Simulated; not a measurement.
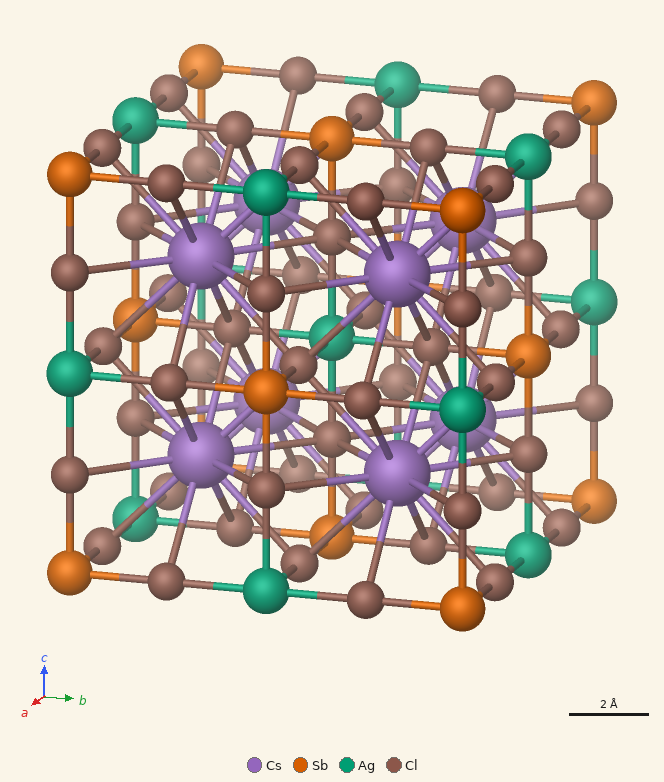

Figure 1. The input geometry (ball-and-stick view of the cell 4 times as large as that of the calculation, set on its symmetry axes, seen slightly off an axis).

## Cs$_{2}$AgSbCl$_{6}$: single-point calculation

Cs$_{2}$AgSbCl$_{6}$ (10 atoms in the cell), computed with DFT, PBE, plane waves, PAW, no spin polarisation.

The structure derives from an entry of the Crystallography Open Database. Figures and captions count atoms from 1; the log counts them from 0 in places.

**Input**
```yaml
crystal:
  lattice:
    - [0.0, 5.287394, 5.287394]
    - [5.287394, 0.0, 5.287394]
    - [5.287394, 5.287394, 0.0]
  atoms:
    - { symbol: Cs, position: [0.25, 0.25, 0.25] }
    - { symbol: Cs, position: [0.75, 0.75, 0.75] }
    - { symbol: Sb, position: [0.0, 0.0, 0.0] }
    - { symbol: Ag, position: [0.5, 0.5, 0.5] }
    - { symbol: Cl, position: [0.75373, 0.24627, 0.24627] }
    - { symbol: Cl, position: [0.24627, 0.75373, 0.24627] }
    - { symbol: Cl, position: [0.24627, 0.75373, 0.75373] }
    - { symbol: Cl, position: [0.75373, 0.24627, 0.75373] }
    - { symbol: Cl, position: [0.24627, 0.24627, 0.75373] }
    - { symbol: Cl, position: [0.75373, 0.75373, 0.24627] }
  symmetry: { tolerance: 0.0003 }
kpoints:
  mp_grid: { grid: [3, 3, 3], shift: [0, 0, 0] }
magnetization:
  spin_polarized: false
scf:
  occupations: { method: methfessel_paxton, width: 0.0222 }
hamiltonian:
  pseudopotentials: { kind: paw }
  xc: pbe
basis:
  ecutwfc: 420
output:
  forces: true
  stress: true
  eigenvalues: true
```

Hardware: 1 thread of an x86-64 CPU, shared host.

Launch command:
```bash
dft run input.yaml --threads 1 --pin off --max-ram 2560MiB --backend cpu --events-out ev --progress --plain --runs-dir out
```

**What the program printed**
```
Engine: dft, x86_64-unknown-linux-gnu
Pseudopotentials: kind: paw
Pseudopotential: Cs, paw, valence charge 9, recommended cutoff 420 eV (normal), Cs.paw
Pseudopotential: Sb, paw, valence charge 15, recommended cutoff 420 eV (normal), Sb.paw
Pseudopotential: Ag, paw, valence charge 19, recommended cutoff 420 eV (normal), Ag.paw
Pseudopotential: Cl, paw, valence charge 7, recommended cutoff 420 eV (normal), Cl.paw
Functional definition: PBE
  parameter kappa = 0.804
  parameter beta = 0.06672455060314922
  exchange = pbe_x(kappa = kappa, mu = beta*pi^2/3)
  correlation = pbe_c(beta = beta)
Crystal: 10 atoms, lattice volume = 295.634 Å³
Basis set: ecut = 420 eV, 5817 PW (Γ), exchange–correlation on 100×100×100 points (8 copies of the dense FFT grid, shifted against one another)
Bands: 57, of which v1, the nominal top of the filled ones, is band 47 counted from 1 (46 counted from 0)
Symmetry: 48 space group operations
Space group: Fm-3m (ITA 225), of the structure as read, at distance tolerance 2.0e-3 Å
k-points: 4 of 27
Non-local potential: Cs, projectors of the file, l = 0: 3, l = 1: 2, l = 2: 2, l = 3: 2
Non-local potential: Sb, projectors of the file, l = 0: 2, l = 1: 2, l = 2: 2, l = 3: 2
Non-local potential: Ag, projectors of the file, l = 0: 3, l = 1: 2, l = 2: 2, l = 3: 1
Non-local potential: Cl, projectors of the file, l = 0: 2, l = 1: 2, l = 2: 2
PAW form: soft (Blöchl's): semilocal exchange-correlation on the pseudo side does not see the compensation charge
PAW one-centre angular grid: Cs, 194 points (default); XC on 64 Gauss nodes
PAW one-centre angular grid: Sb, 590 points (default); XC on 64 Gauss nodes
PAW one-centre angular grid: Ag, 590 points (default); XC on 64 Gauss nodes
PAW one-centre angular grid: Cl, 110 points (default); XC on 64 Gauss nodes
Initial density: superposition of atomic densities (neutral atoms: chi_scale 0, normalization atom), corrected by the library's trained network
Initial wavefunctions: pseudopotential atomic-orbital guess
Functional: x = pbe(κ = 0.804, μ = 0.2195149727645171), c = pbe(β = 0.06672455060314922)
SCF iter   1: F=—  HF=-31906.417975 eV  |F-HF|=—  |Δ(HF+E_count)|=         —  Δρ=8.46e-4  dr2=2.34e-3  ethr=1.77e-3  ⟨swp⟩=10.8  Hψ=1103  notcnv=0
preconditioner: auto → Resta (q_TF=auto, 2.254 Å⁻¹)  ε∞=3.9  [insulator: Δε(μ)=1.914 eV  Ē_g=10.788 eV  σ=0.022 eV  W_gap=1.00  n_scr=58 (ndim 8)  ℏωp=18.3 eV  f_vac=0.041  D(μ)=0.00/eV (n_scr^D=0)  ε∞_Penn≈3.9]
SCF iter   2: F=—  HF=-31906.418208 eV  |F-HF|=—  |Δ(HF+E_count)|=   2.33e-4  S|Δr|=    0.00e0  Δρ=3.46e-4  dr2=3.76e-4  ethr=2.49e-6  ⟨swp⟩=3.0  Hψ=535  notcnv=0  defer=14
SCF iter   3: F=—  HF=-31906.418257 eV  |F-HF|=—  |Δ(HF+E_count)|=   4.90e-5  S|Δr|=    0.00e0  Δρ=1.13e-4  dr2=5.09e-5  ethr=4.00e-7  ⟨swp⟩=2.2  Hψ=395  notcnv=0  defer=4
automatic band count: iteration 3 solves 54 bands in place of 57: the levels show a gap, and the empty bands left out lie too high to hold charge; the band table lists the bands solved (type scf.n_extra_bands for more)
SCF iter   4: F=—  HF=-31906.418182 eV  |F-HF|=—  |Δ(HF+E_count)|=   7.50e-5  S|Δr|=    0.00e0  Δρ=5.31e-5  dr2=6.89e-6  ethr=5.41e-8  ⟨swp⟩=2.0  Hψ=287  notcnv=0  defer=4
SCF iter   5: F=—  HF=-31906.418189 eV  |F-HF|=—  |Δ(HF+E_count)|=   7.09e-6  S|Δr|=    0.00e0  Δρ=1.92e-5  dr2=1.04e-6  ethr=7.33e-9  ⟨swp⟩=2.0  Hψ=399  notcnv=0  defer=4
SCF iter   6: F=-31906.418189 eV  HF=-31906.418189 eV  |F-HF|=3.75e-8  |Δ(HF+E_count)|=   4.75e-8  S|Δr|=    0.00e0  Δρ=5.00e-6  dr2=6.88e-8  ethr=1.06e-10  ⟨swp⟩=8.2  Hψ=1111  notcnv=0
SCF 1 converged in 6 iterations: F = -31906.418189 eV  dr2 = 6.88e-8
  greatest PAW one-centre occupation: 1.000 electrons in one spin orbital (limit 2), on the Ag atom at site 3 (counted from 0), in its partial waves of l = 0
SCF converged after 6 iterations
Stability not checked: this state was not tested for a lower state beside it, because cold or Methfessel-Paxton smearing, or corrected tetrahedra, fill the levels in a way that the test cannot read (fill_not_monotonic; see scf.lower_state_search)
Free energy (F): -31906.418189 eV
Harris-Foulkes:  -31906.418189 eV  (|F-HF|=3.75e-8)
Internal energy: -31906.418189 eV  (E = F + TS)
E sigma→0 (E₀):  -31906.418189 eV
Fermi energy:    5.918071 eV
Step filling:    the computed levels leave a gap of 1.9224 eV = 86.6 smearing widths at the electron count; against every level under it full and every level over it empty, smearing changes F+E_penalty+E_count by +0.00e0 meV and its σ→0 estimate by +0.00e0 meV
--- Per-component energies (eV) ---
  E_band       = -828.131865
  E_kinetic    = 1989.811516
  E_local      = -8244.866800  (includes V_loc(G=0)·N_el)
  E_nonlocal   = 675.668932
  E_hartree    = 3498.339492
  E_xc         = -1316.434456
  E_vxc        = -1318.084700  (∫ρ·V_xc dr)
  E_paw        = -22566.341369  (= ΣΔE_a)
  E_vpaw       = -927.349847  (= ΣTr[D̂ρ^β])
  E_aug_tail   = 0.000859  (compensation charges beyond the density's cutoff)
  E_ewald      = -5942.596364
  E_smearing   = -0.000000  (= −TS)
  E_closure    = 0.000000  (closes the sum)
  Σ components = -31906.418189   (vs F -31906.418189, Δ=0.00e0)
--- Forces (eV/Å), atoms counted from 1 ---
  atom   1  Cs    -0.00000000     0.00000000     0.00000000
  atom   2  Cs    -0.00000000     0.00000000     0.00000000
  atom   3  Sb    -0.00000000     0.00000000    -0.00000000
  atom   4  Ag     0.00000000    -0.00000000     0.00000000
  atom   5  Cl     0.34258692    -0.00000000    -0.00000000
  atom   6  Cl    -0.00000000     0.34258692     0.00000000
  atom   7  Cl    -0.34258692     0.00000000    -0.00000000
  atom   8  Cl    -0.00000000    -0.34258692     0.00000000
  atom   9  Cl     0.00000000    -0.00000000     0.34258692
  atom  10  Cl     0.00000000    -0.00000000    -0.34258692
  max |Σ_I F_I| component: 1.11e-16 eV/Å
--- Stress (GPa, compression-positive) ---
        2.621830       0.000000       0.000000
       -0.000000       2.621830       0.000000
       -0.000000      -0.000000       2.621830
  P = ⅓ Tr σ = 2.6218 GPa (26.218 kbar)
--- Band table (eV) ---
  k-point 0: bands = ["-85.1578", "-48.6882", "-48.6882", "-48.6882", "-24.4341", "-24.4341", "-24.4191", "-24.4191", "-24.4191", "-15.6485", "-15.6322", "-10.3963", "-9.7425", "-9.7425", "-9.7425", "-9.5043", "-9.5043", "-4.2739", "-2.6479", "-2.6479", "-2.6479", "-2.5307", "-2.5307", "-2.5307", "0.0718", "0.0718", "0.0718", "0.8569", "0.8569", "1.4389", "1.4389", "1.4389", "2.5170", "2.5170", "2.5170", "2.6150", "2.7444", "2.7444", "2.7444", "2.7836", "2.7836", "2.7836", "3.0954", "3.0954", "3.0954", "4.0315", "4.0315", "7.5848", "7.5848", "7.5848", "9.0743", "9.6453", "9.6453", "10.6267"]
  k-point 1: bands = ["-85.1578", "-48.6882", "-48.6882", "-48.6882", "-24.4341", "-24.4341", "-24.4190", "-24.4190", "-24.4190", "-15.6436", "-15.6354", "-10.3257", "-9.8597", "-9.7180", "-9.7180", "-9.5345", "-9.5345", "-4.1127", "-2.5867", "-2.5867", "-2.5253", "-2.5253", "-2.5105", "-2.4535", "-0.4170", "-0.0715", "-0.0715", "1.3397", "1.3397", "1.3844", "1.5305", "1.5305", "1.8622", "2.1316", "2.1316", "2.6152", "2.6152", "2.6445", "2.8245", "2.8269", "2.8269", "2.9447", "2.9511", "2.9511", "3.5526", "3.5526", "3.7296", "6.8792", "8.5313", "8.5313", "9.9308", "10.2507", "10.2507", "10.6086"]
  k-point 2: bands = ["-85.1578", "-48.6882", "-48.6882", "-48.6882", "-24.4341", "-24.4341", "-24.4191", "-24.4190", "-24.4190", "-15.6433", "-15.6352", "-10.3164", "-9.7766", "-9.7515", "-9.7515", "-9.6120", "-9.5008", "-4.1045", "-2.5676", "-2.5676", "-2.4875", "-2.4860", "-2.4860", "-2.4756", "-0.1798", "0.0930", "0.0930", "0.8534", "1.1185", "1.1899", "1.6090", "1.6090", "2.0094", "2.1674", "2.1674", "2.2794", "2.3849", "2.5327", "2.5327", "2.6246", "2.6246", "2.7135", "3.0840", "3.1357", "3.1357", "4.0296", "4.6858", "7.9824", "7.9824", "8.1265", "10.0819", "10.3568", "10.4706", "10.8177"]
  k-point 3: bands = ["-85.1578", "-48.6882", "-48.6882", "-48.6882", "-24.4341", "-24.4341", "-24.4190", "-24.4190", "-24.4190", "-15.6390", "-15.6390", "-10.2820", "-9.8597", "-9.7489", "-9.7236", "-9.5818", "-9.5317", "-4.0483", "-2.5336", "-2.5156", "-2.5019", "-2.4887", "-2.4605", "-2.4515", "-0.3462", "-0.0651", "0.1743", "0.9170", "1.3176", "1.3763", "1.4552", "1.6135", "1.9273", "2.0365", "2.0857", "2.2547", "2.2955", "2.5084", "2.5865", "2.6164", "2.6506", "2.8835", "2.9723", "3.1089", "3.1338", "3.5759", "4.9568", "7.3958", "8.2917", "8.7503", "10.4810", "10.7949", "10.9559", "10.9651"]
```

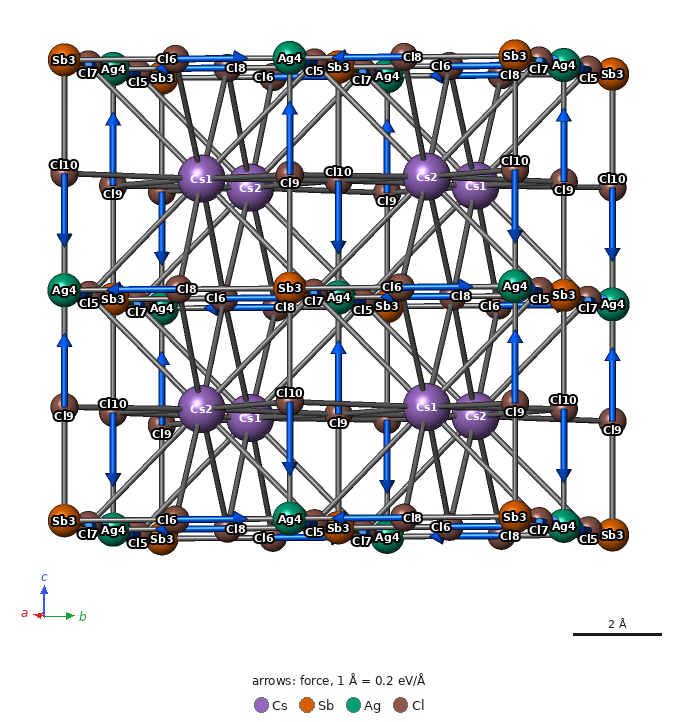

Figure 2. Forces on the atoms as blue arrows (ball-and-stick view of the cell 4 times as large as that of the calculation, set on its symmetry axes, seen at an oblique angle; atoms are numbered from 1 in the order of the input). The largest act on all 6 Cl atoms (0.34 eV/Å). The geometry is not a stationary point of this energy.

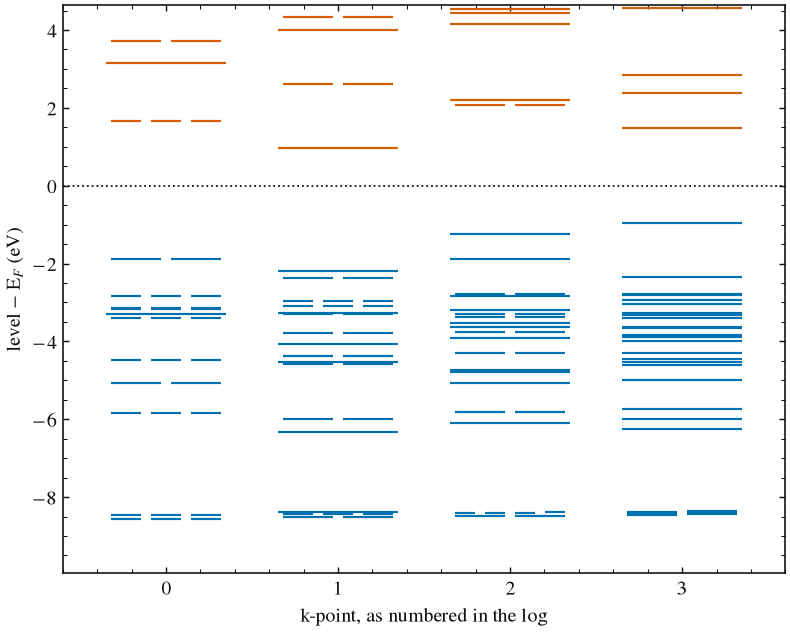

Figure 3. Kohn–Sham levels near the Fermi level (dotted) at the few k-points that the log prints; levels within 0.02 eV of each other stand side by side. Among these points the highest filled and lowest empty levels are 1.92 eV apart, which is the gap on the mesh.

**Key numbers**

```tsv
quantity	value
outcome	converged
space group (tolerance 0.01 Å)	Fm-3m (225)
electrons treated	94
free energy	−31906.4182 eV
Fermi energy	5.918 eV
gap on the k-point mesh	1.92 eV
pressure	2.62 GPa
largest force (length of the vector)	0.343 eV/Å
wall time	8.8 s
peak memory	0.67 GiB
```
